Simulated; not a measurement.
# MgO: vibrational heat capacity

Periclase (MgO, space group Fm3̄m, No. 225), with a = 4.214 Å. The phonons behind the curve were computed with PBEsol by density-functional perturbation theory on 4 × 4 × 4 wavevectors (a plane-wave cutoff of 420 eV and 8 × 8 × 8 k-points), at the computed lattice constants.

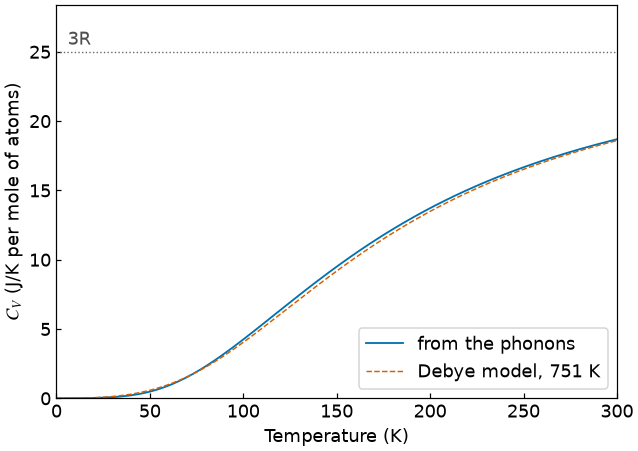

At 300 K the heat capacity is 18.7 J/K per mole of atoms, 75 % of the classical 3R = 24.9. It passes half of the classical value at 183 K. The highest phonon frequency is 692 cm⁻¹, which corresponds to 996 K: far below that temperature the stiffest modes are hardly excited. The dashed line is a Debye model with 751 K, taken from the second moment of the spectrum. It departs most near 141 K, where it is 0.3 J/K lower than the sum over the computed modes. All of this is harmonic, at constant volume.

Cost of the run (DFPT phonons, PBEsol, MgO, 2 atoms, k-mesh 8×8×8, cutoff 420 eV, q-mesh 4×4×4): 24 s of wall time on 4 threads of Intel Xeon Platinum 8259CL at 2.50GHz (Skylake/Cascade Lake), shared host.
